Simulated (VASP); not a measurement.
## Geometry relaxation, with input and output: Zr$_{5}$Ge$_{3}$ (part 1 of 3)

The run: geometry relaxation of Zr$_{5}$Ge$_{3}$ (16 atoms in the cell). Method and program: Kohn-Sham DFT of a periodic cell, PBEsol, VASP PAW PBE potentials, recommended, no spin polarisation (VASP 6.6.1).

The structure derives from a Materials Project entry.

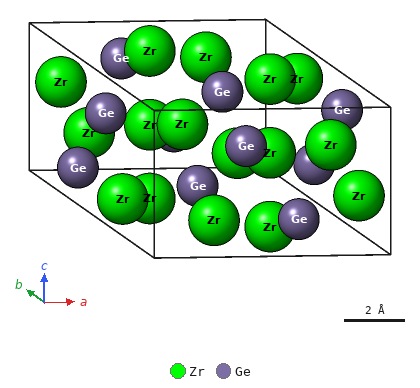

The input geometry (spheres-only view of the cell of the calculation, seen at an oblique angle). An atom can appear more than once, as a periodic image.

Key numbers

```csv
quantity,value
outcome,converged
space group (tolerance 0.01 Å),P6₃/mcm (193)
electrons treated,204
free energy,−134.4336 eV
gap on the k-point mesh,none (metallic)
pressure,0.00 GPa
final volume,309.19 Å³
largest force (length of the vector) at the end,0.003 eV/Å
final cell,"a = 8.016 Å, b = 8.016 Å, c = 5.557 Å, α = 90.00°, β = 90.00°, γ = 120.00°"
hardware,"4 threads of AMD EPYC (Zen 5), 176 GiB of memory available, shared host"
wall time,11 min (CPU time 41 min)
peak memory,1.1 GiB
```

INCAR
```
PREC = Accurate
ENCUT = 600
EDIFF = 1E-7
ISMEAR = 1
SIGMA = 0.1
LREAL = F
LASPH = T
NELM = 80
ALGO = Normal
ISIF = 3
LWAVE = F
LCHARG = F
GGA = PS
IBRION = 2
NSW = 90
EDIFFG = -0.005
KPAR = 4
```

KPOINTS
```
regular mesh
0
Gamma
  6 6 7
```

POSCAR
```
Zr5Ge3                                  
1.0
    8.0152406394     -0.0000000000     -0.0000000000
   -4.0076203197      6.9414020112      0.0000000000
    0.0000000000     -0.0000000000      5.5569634843
  Zr              Ge            
    10     6
Direct
     0.0000000000000000    0.7469420175880390    0.7500000000000000
     0.0000000000000000    0.2530579824119608    0.2500000000000000
     0.7469420175880390    0.7469420175880390    0.2500000000000000
     0.7469420175880390    0.0000000000000000    0.7500000000000000
     0.2530579824119608    0.2530579824119608    0.7500000000000000
     0.2530579824119608    0.0000000000000000    0.2500000000000000
     0.3333333300000021    0.6666666699999979    0.5000000000000000
     0.6666666699999979    0.3333333300000021    0.0000000000000000
     0.6666666699999979    0.3333333300000021    0.5000000000000000
     0.3333333300000021    0.6666666699999979    0.0000000000000000
     0.3886201156409129    0.0000000000000000    0.7500000000000000
     0.3886201156409129    0.3886201156409129    0.2500000000000000
     0.0000000000000000    0.6113798843590870    0.2500000000000000
     0.0000000000000000    0.3886201156409129    0.7500000000000000
     0.6113798843590870    0.6113798843590870    0.7500000000000000
     0.6113798843590870    0.0000000000000000    0.2500000000000000
```

Launch command:
```bash
cat potpaw_PBE.64/Zr_sv/POTCAR potpaw_PBE.64/Ge_d/POTCAR > POTCAR
mpirun -np 4 vasp_std > vasp.out
```

OSZICAR
```
N       E                     dE             d eps       ncg     rms          rms(c)
DAV:   1     0.433199254907E+04    0.43320E+04   -0.87640E+04  9654   0.385E+03
DAV:   2     0.956537589729E+03   -0.33755E+04   -0.31650E+04  7120   0.133E+03
DAV:   3     0.183775420465E+02   -0.93816E+03   -0.90260E+03  7000   0.367E+02
DAV:   4    -0.128316305732E+03   -0.14669E+03   -0.14028E+03 10008   0.137E+02
DAV:   5    -0.142353124666E+03   -0.14037E+02   -0.13847E+02 10840   0.358E+01    0.451E+01
DAV:   6    -0.134953981538E+03    0.73991E+01   -0.36226E+01 12056   0.453E+01    0.166E+01
DAV:   7    -0.134769238712E+03    0.18474E+00   -0.13531E+01  9216   0.114E+01    0.636E+00
DAV:   8    -0.134434083069E+03    0.33516E+00   -0.24223E+00 10520   0.567E+00    0.335E+00
DAV:   9    -0.134446962428E+03   -0.12879E-01   -0.63353E-01  9656   0.298E+00    0.700E-01
DAV:  10    -0.134433052917E+03    0.13910E-01   -0.11109E-01 10144   0.166E+00    0.344E-01
DAV:  11    -0.134433477459E+03   -0.42454E-03   -0.93557E-03 10400   0.382E-01    0.137E-01
DAV:  12    -0.134433588482E+03   -0.11102E-03   -0.13741E-03 10224   0.190E-01    0.443E-02
DAV:  13    -0.134433544250E+03    0.44233E-04   -0.14440E-04 10968   0.452E-02    0.125E-02
DAV:  14    -0.134433543033E+03    0.12167E-05   -0.22748E-05 10096   0.159E-02    0.457E-03
DAV:  15    -0.134433542207E+03    0.82608E-06   -0.52193E-06  8752   0.746E-03    0.129E-03
DAV:  16    -0.134433542114E+03    0.92783E-07   -0.33820E-07  6136   0.218E-03
   1 F= -.13443354E+03 E0= -.13443218E+03  d E =-.134434E+03
       N       E                     dE             d eps       ncg     rms          rms(c)
DAV:   1    -0.134433566671E+03   -0.24464E-04   -0.41589E-03  8496   0.227E-01    0.275E-02
DAV:   2    -0.134433561509E+03    0.51620E-05   -0.11835E-04  9352   0.489E-02    0.145E-02
DAV:   3    -0.134433557294E+03    0.42156E-05   -0.19332E-05  9528   0.160E-02    0.906E-03
DAV:   4    -0.134433555352E+03    0.19414E-05   -0.64312E-06  9240   0.110E-02    0.365E-03
DAV:   5    -0.134433555033E+03    0.31935E-06   -0.11307E-06  8232   0.521E-03    0.177E-03
DAV:   6    -0.134433554723E+03    0.30961E-06   -0.63571E-08  4440   0.138E-03    0.621E-04
DAV:   7    -0.134433554594E+03    0.12934E-06   -0.35823E-08  4280   0.852E-04    0.166E-04
DAV:   8    -0.134433554586E+03    0.76689E-08   -0.12160E-08  4280   0.571E-04
   2 F= -.13443355E+03 E0= -.13443220E+03  d E =-.124721E-04
```

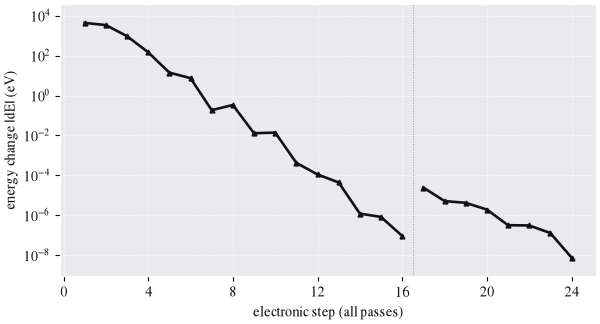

Convergence of the self-consistent field: energy change |dE| against the electronic step. Each stretch between dotted lines is the SCF of one geometry step of a relaxation. The 2 ionic steps take 8 to 16 electronic steps each.

Parts of OUTCAR
```
PREC = Accurate
   ENCUT = 600
   EDIFF = 1E-7
   ISMEAR = 1
   LREAL = F
   LASPH = T
   NELM = 80
   ISIF = 3
   GGA = PS
   IBRION = 2
   NSW = 90
   EDIFFG = -0.005

 ion  position               nearest neighbor table
   1  0.000  0.747  0.750-  15 2.74  11 2.74  14 2.87  13 2.98  13 2.98  10 3.35   7 3.35   8 3.35
                             9 3.35   3 3.44   3 3.44   6 3.44   6 3.44   4 3.51   5 3.51
   2  0.000  0.253  0.250-  12 2.74  16 2.74  13 2.87  14 2.98  14 2.98   9 3.35   8 3.35  10 3.35
                             7 3.35   5 3.44   5 3.44   4 3.44   4 3.44   6 3.51   3 3.51
   3  0.747  0.747  0.250-  13 2.74  16 2.74  12 2.87  15 2.98  15 2.98  10 3.35   7 3.35   8 3.35
                             9 3.35   1 3.44   1 3.44   4 3.44   4 3.44   6 3.51   2 3.51
   4  0.747  0.000  0.750-  14 2.74  15 2.74  11 2.87  16 2.98  16 2.98   9 3.35   8 3.35  10 3.35
                             7 3.35   3 3.44   2 3.44   3 3.44   2 3.44   1 3.51   5 3.51
   5  0.253  0.253  0.750-  14 2.74  11 2.74  15 2.87  12 2.98  12 2.98   9 3.35   8 3.35  10 3.35
                             7 3.35   2 3.44   2 3.44   6 3.44   6 3.44   4 3.51   1 3.51
   6  0.253  0.000  0.250-  13 2.74  12 2.74  16 2.87  11 2.98  11 2.98  10 3.35   7 3.35   8 3.35
                             9 3.35   5 3.44   1 3.44   5 3.44   1 3.44   2 3.51   3 3.51
   7  0.333  0.667  0.500-  10 2.78  10 2.78  13 2.84  11 2.84  14 2.84  16 2.84  15 2.84  12 2.84
                             1 3.35   6 3.35   4 3.35   2 3.35   3 3.35   5 3.35
   8  0.667  0.333  0.000-   9 2.78   9 2.78  14 2.84  16 2.84  13 2.84  11 2.84  12 2.84  15 2.84
                             2 3.35   4 3.35   6 3.35   1 3.35   5 3.35   3 3.35
   9  0.667  0.333  0.500-   8 2.78   8 2.78  14 2.84  16 2.84  13 2.84  11 2.84  12 2.84  15 2.84
                             2 3.35   4 3.35   6 3.35   1 3.35   5 3.35   3 3.35
  10  0.333  0.667  0.000-   7 2.78   7 2.78  13 2.84  11 2.84  14 2.84  16 2.84  15 2.84  12 2.84
                             1 3.35   6 3.35   4 3.35   2 3.35   3 3.35   5 3.35
  11  0.389  0.000  0.750-   5 2.74   1 2.74   7 2.84  10 2.84   9 2.84   8 2.84   4 2.87   6 2.98
                             6 2.98
  12  0.389  0.389  0.250-   2 2.74   6 2.74   8 2.84   9 2.84   7 2.84  10 2.84   3 2.87   5 2.98
                             5 2.98
  13  0.000  0.611  0.250-   3 2.74   6 2.74   7 2.84  10 2.84   9 2.84   8 2.84   2 2.87   1 2.98
                             1 2.98
  14  0.000  0.389  0.750-   5 2.74   4 2.74   8 2.84   9 2.84   7 2.84  10 2.84   1 2.87   2 2.98
                             2 2.98
  15  0.611  0.611  0.750-   1 2.74   4 2.74   7 2.84  10 2.84   9 2.84   8 2.84   5 2.87   3 2.98
                             3 2.98
  16  0.611  0.000  0.250-   3 2.74   2 2.74   8 2.84   9 2.84   7 2.84  10 2.84   6 2.87   4 2.98
                             4 2.98

  LATTYP: Found a hexagonal cell.
 ALAT       =     8.0152406394
 C/A-ratio  =     0.6932996443

  Lattice vectors:

 A1 = (   8.0152406394,   0.0000000000,   0.0000000000)
 A2 = (  -4.0076203197,   6.9414020112,   0.0000000000)
 A3 = (   0.0000000000,   0.0000000000,   5.5569634843)

Analysis of symmetry for initial positions (statically):
=====================================================================
 Subroutine PRICEL returns:
 Original cell was already a primitive cell.

 Routine SETGRP: Setting up the symmetry group for a
 hexagonal supercell.

 Subroutine GETGRP returns: Found 24 space group operations
 (whereof 12 operations were pure point group operations)
 out of a pool of 24 trial point group operations.

The static configuration has the point symmetry D_3d.
 The point group associated with its full space group is D_6h.

Analysis of symmetry for dynamics (positions and initial velocities):
=====================================================================
 Subroutine PRICEL returns:
 Original cell was already a primitive cell.

 Routine SETGRP: Setting up the symmetry group for a
 hexagonal supercell.

 Subroutine GETGRP returns: Found 24 space group operations
 (whereof 12 operations were pure point group operations)
 out of a pool of 24 trial point group operations.

The dynamic configuration has the point symmetry D_3d.
 The point group associated with its full space group is D_6h.

 Subroutine INISYM returns: Found 24 space group operations
 (whereof 12 operations are pure point group operations),
 and found     1 'primitive' translations

----------------------------------------------------------------------------------------

                                     Primitive cell

  volume of cell :     309.1728

  direct lattice vectors                    reciprocal lattice vectors
     8.015240639  0.000000000  0.000000000     0.124762318  0.072031558  0.000000000
    -4.007620320  6.941402011  0.000000000     0.000000000  0.144063116  0.000000000
     0.000000000  0.000000000  5.556963484     0.000000000  0.000000000  0.179954395

  length of vectors
     8.015240639  8.015240639  5.556963484     0.144063116  0.144063116  0.179954395

  position of ions in fractional coordinates (direct lattice)
     0.000000000  0.746942018  0.750000000
     0.000000000  0.253057982  0.250000000
     0.746942018  0.746942018  0.250000000
     0.746942018  0.000000000  0.750000000
     0.253057982  0.253057982  0.750000000
     0.253057982  0.000000000  0.250000000
     0.333333330  0.666666670  0.500000000
     0.666666670  0.333333330  0.000000000
     0.666666670  0.333333330  0.500000000
     0.333333330  0.666666670  0.000000000
     0.388620116  0.000000000  0.750000000
     0.388620116  0.388620116  0.250000000
     0.000000000  0.611379884  0.250000000
     0.000000000  0.388620116  0.750000000
     0.611379884  0.611379884  0.750000000
     0.611379884  0.000000000  0.250000000

  ion indices of the primitive-cell ions
   primitive index   ion index
                 1           1
                 2           2
                 3           3
                 4           4
                 5           5
                 6           6
                 7           7
                 8           8
                 9           9
                10          10
                11          11
                12          12
                13          13
                14          14
                15          15
                16          16

----------------------------------------------------------------------------------------

 KPOINTS: regular mesh

Automatic generation of k-mesh.
 Grid dimensions read from file:
 generate k-points for:    6    6    7

 Generating k-lattice:

  Cartesian coordinates                     Fractional coordinates (reciprocal lattice)
     0.020793720  0.012005260  0.000000000     0.166666667  0.000000000  0.000000000
     0.000000000  0.024010519  0.000000000     0.000000000  0.166666667  0.000000000
     0.000000000  0.000000000  0.025707771     0.000000000  0.000000000  0.142857143

  Length of vectors
     0.024010519  0.024010519  0.025707771

  Shift w.r.t. Gamma in fractional coordinates (k-lattice)
     0.000000000  0.000000000  0.000000000

 Subroutine IBZKPT returns following result:
 ===========================================

 Found     28 irreducible k-points:

 Following reciprocal coordinates:
            Coordinates               Weight
  0.000000  0.000000  0.000000      1.000000
  0.166667  0.000000  0.000000      6.000000
  0.333333  0.000000  0.000000      6.000000
  0.500000 -0.000000  0.000000      3.000000
  0.166667  0.166667  0.000000      6.000000
  0.333333  0.166667  0.000000     12.000000
  0.333333  0.333333  0.000000      2.000000
  0.000000  0.000000  0.142857      2.000000
  0.166667  0.000000  0.142857     12.000000
  0.333333  0.000000  0.142857     12.000000
  0.500000 -0.000000  0.142857      6.000000
  0.166667  0.166667  0.142857     12.000000
  0.333333  0.166667  0.142857     24.000000
  0.333333  0.333333  0.142857      4.000000
  0.000000  0.000000  0.285714      2.000000
  0.166667  0.000000  0.285714     12.000000
  0.333333  0.000000  0.285714     12.000000
  0.500000 -0.000000  0.285714      6.000000
  0.166667  0.166667  0.285714     12.000000
  0.333333  0.166667  0.285714     24.000000
  0.333333  0.333333  0.285714      4.000000
  0.000000  0.000000  0.428571      2.000000
  0.166667  0.000000  0.428571     12.000000
  0.333333  0.000000  0.428571     12.000000
 [... further k-points ...]
   k-points           NKPTS =     28   k-points in BZ     NKDIM =     28   number of bands    NBANDS=    122
   number of dos      NEDOS =    301   number of ions     NIONS =     16
   total plane-waves  NPLWV = 196608
   dimension x,y,z NGX =    64 NGY =   64 NGZ =   48
   dimension x,y,z NGXF=   128 NGYF=  128 NGZF=   96
   ions per type =              10   6
   NGX,Y,Z   is equivalent  to a cutoff of  13.27, 13.27, 14.36 a.u.
   NGXF,Y,Z  is equivalent  to a cutoff of  26.55, 26.55, 28.72 a.u.
 SYSTEM =  unknown system
   PREC   = accura    normal or accurate (medium, high low for compatibility)
   ISTART =      0    job   : 0-new  1-cont  2-samecut
   ICHARG =      2    charge: 1-file 2-atom 10-const
   ISPIN  =      1    spin polarized calculation?
   LNONCOLLINEAR =      F non collinear calculations
   LSORBIT =      F    spin-orbit coupling
   LASPH  =      T    aspherical Exc in radial PAW
   ENCUT  =  600.0 eV  44.10 Ry    6.64 a.u.  16.01 16.01 11.10*2*pi/ulx,y,z
   NELM   =     80;   NELMIN=  2; NELMDL= -5     # of ELM steps
   EDIFF  = 0.1E-06   stopping-criterion for ELM
   LREAL  =      F    real-space projection
   EDIFFG = -.5E-02   stopping-criterion for IOM
   NSW    =     90    number of steps for IOM
   IBRION =      2    ionic relax: 0-MD 1-quasi-New 2-CG
   NFREE  =      1    steps in history (QN), initial steepest desc. (CG)
   ISIF   =      3    stress and relaxation
   ISYM   =      2    0-nonsym 1-usesym 2-fastsym
   POTIM  = 0.5000    time-step for ionic-motion
   TEBEG  =    0.0;   TEEND  =   0.0 temperature during run
   PSTRESS=    0.0 pullay stress
   NELECT =     204.0000    total number of electrons
   NUPDOWN=      -1.0000    fix difference up-down
   EMIN   =  10.00;   EMAX   =-10.00  energy-range for DOS
   EFERMI =   0.00;   METHOD = LEGACY
   ISMEAR =     1;   SIGMA  =   0.10  broadening in eV -4-tet -1-fermi 0-gaus
   EFERMI_NEDOS =   21; number of points for ismear=-14 and -15
   IALGO  =     38    algorithm
   IMIX   =      4    mixing-type and parameters
     AMIX     =   0.40;   BMIX     =  1.00
     AMIX_MAG =   1.60;   BMIX_MAG =  1.00
  volume/ion in A,a.u.               =      19.32       130.40
  Fermi-wavevector in a.u.,A,eV,Ry     =   1.425228  2.693291 27.637186  2.031276
  Thomas-Fermi vector in A             =   2.545635
   LORBIT       =      0    0 simple, 1 ext, 2 COOP (PROOUT), +10 PAW based schemes
   GGA     = PS    functional components
   LHFCALC =     F    Hartree Fock is set to
   AEXX    =    0.0000 exact exchange contribution
   IVDW    =     0    specifies the selected vdW correction
   LEPSILON=     F    determine dielectric tensor
   LRPA    =     F    only Hartree local field effects (RPA)
 conjugate gradient relaxation of ions
 non-spin polarized calculation
 Methfessel and Paxton  Order N= 1 SIGMA  =   0.10
  energy-cutoff  :      600.00
  volume of cell :      309.17
 maximum number of plane-waves:     10350
   NGX = 33   NGY = 33   NGZ = 23

--------------------------------------- Ionic step        1  -------------------------------------------

 number of electron     204.0000044 magnetization

 Free energy of the ion-electron system (eV)
  ---------------------------------------------------
  ext. energy  EPLUGINS =         0.00000000
  ---------------------------------------------------
  free energy    TOTEN  =      -134.43354211 eV

  energy without entropy =     -134.42946549  energy(sigma->0) =     -134.43218324

------------------------ aborting loop because EDIFF is reached ----------------------------------------
```
